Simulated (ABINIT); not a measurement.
# The band structure of AgCl

AgCl (space group Pm3̄m, No. 221), with a = 3.434 Å. These bands were computed with LDA in ABINIT (a plane-wave cutoff of 1061 eV). Dots are the computed points. Zero is the top of the valence band.

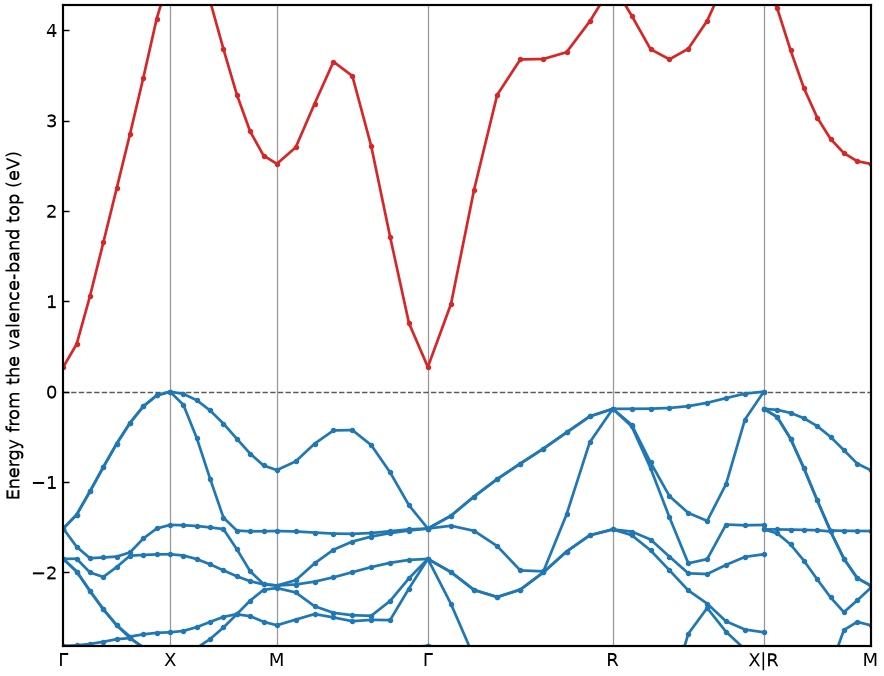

**Where on the path is the highest filled state?** At X.

**Where is the bottom of the conduction band?** At Γ.

**Is the gap on this path direct, and how large is it?** Indirect, 0.27 eV; the smallest vertical gap is 1.79 eV.

LDA as a rule gives too small a gap, so the measured one is probably larger. The run leaves out spin–orbit coupling, which splits some of these bands by up to a few tenths of an eV. This is not the usual form of AgCl, which has the space group Fm3̄m.

Measured cost of this study's runs, whether or not they are used above (ABINIT, LDA, AgCl, 2 atoms, cutoff 39 Ha), all on 4 MPI ranks of Arm Neoverse V2, shared host:

| run | k-mesh | wall time |
| --- | --- | --- |
| SCF | 6×6×6 | 8.7 s |
| bands | – | 11 s |

Each time is that of one step. Some steps read the files of earlier runs, which need not all be listed here.
